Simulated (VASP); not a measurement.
Density-of-states run of Li

Li (Fm-3m, 1 atom in the cell), computed with Kohn-Sham DFT of a periodic cell, rev-vdW-DF2, VASP PAW PBE potentials, minimal, release 54, no spin polarisation (VASP 6.6.1).

The structure derives from an entry of the Crystallography Open Database.

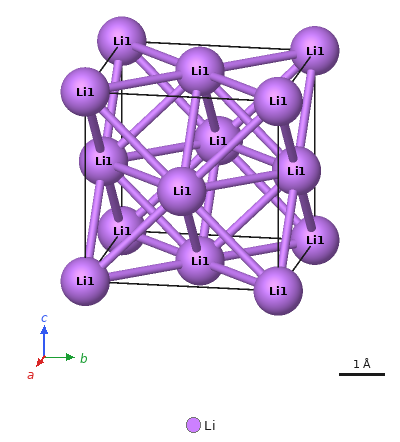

Figure 1. The structure (ball-and-stick view of the cell 4 times as large as that of the calculation, set on its symmetry axes, seen slightly off an axis; atoms are numbered from 1 in the order of the input).

INCAR
```
AGGAC = 0.000000
ENCUT = 500.000000
PARAM1 = 0.123400
PARAM2 = 0.711357
SIGMA = 0.050000
ZAB_VDW = -1.886700
EDIFF = 1.00e-06
ALGO = Normal
GGA = MK
PREC = Accurate
ISIF = 2
ISMEAR = 0
LORBIT = 10
NELM = 60
LASPH = .TRUE.
LCHARG = .FALSE.
LUSE_VDW = .TRUE.
LWAVE = .FALSE.
LREAL = .FALSE.
```

KPOINTS
```
KPOINTS created by Atomic Simulation Environment
0
Gamma
10 10 10
0 0 0
```

POSCAR
```
Li
 1.0000000000000000
     0.0000000000000000    2.2020000000000000    2.2020000000000000
     2.2020000000000000    0.0000000000000000    2.2020000000000000
     2.2020000000000000    2.2020000000000000    0.0000000000000000
 Li 
   1
Cartesian
  0.0000000000000000  0.0000000000000000  0.0000000000000000
```

Machine: 1 thread of Intel Xeon (Emerald Rapids), 450 GiB of memory available, shared host.

Launched with:
```bash
python run.py
```

OSZICAR
```
N       E                     dE             d eps       ncg     rms          rms(c)
DAV:   1    -0.136162556821E+01   -0.13616E+01   -0.14679E+02   396   0.769E+01
DAV:   2    -0.159930303973E+01   -0.23768E+00   -0.23292E+00   504   0.738E+00
DAV:   3    -0.160170380302E+01   -0.24008E-02   -0.24004E-02   440   0.691E-01
DAV:   4    -0.160171074663E+01   -0.69436E-05   -0.69436E-05   436   0.343E-02
DAV:   5    -0.160171079803E+01   -0.51401E-07   -0.51410E-07   412   0.257E-03    0.132E-01
DAV:   6    -0.160198887472E+01   -0.27808E-03   -0.22217E-04   412   0.833E-02    0.888E-02
DAV:   7    -0.160239156442E+01   -0.40269E-03   -0.95642E-04   420   0.180E-01    0.637E-03
DAV:   8    -0.160237127783E+01    0.20287E-04   -0.44282E-06   396   0.123E-02    0.161E-03
DAV:   9    -0.160237077263E+01    0.50520E-06   -0.45784E-07   372   0.478E-03
   1 F= -.16023708E+01 E0= -.16017201E+01  d E =-.130142E-02
```

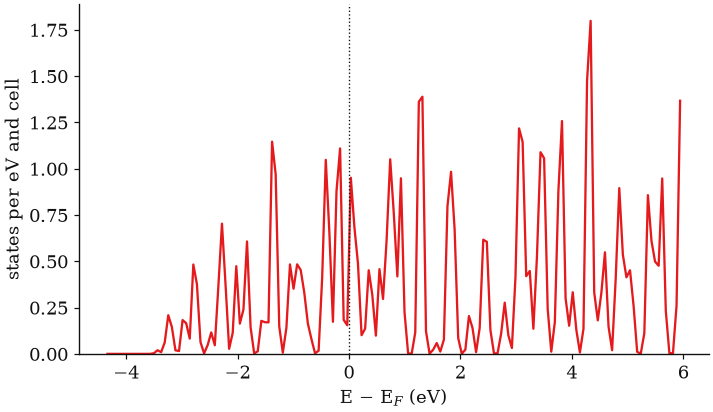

Figure 2. Density of states from the levels on the mesh of the run, whose fine structure reflects that mesh, with energies from the Fermi level of the run. At the top of the window the curve may fall because the computed bands end.

Results in brief

| quantity | value |
| --- | --- |
| outcome | converged |
| space group (tolerance 0.01 Å) | Fm-3m (225) |
| electrons treated | 1 |
| free energy | −1.6024 eV |
| Fermi energy of the self-consistent step | 0.235 eV |
| gap on the k-point mesh | none (metallic) |
| pressure | −0.58 GPa |
| largest force (length of the vector) | under 0.001 eV/Å |
| wall time | 21 s |
| peak memory | 0.25 GiB |
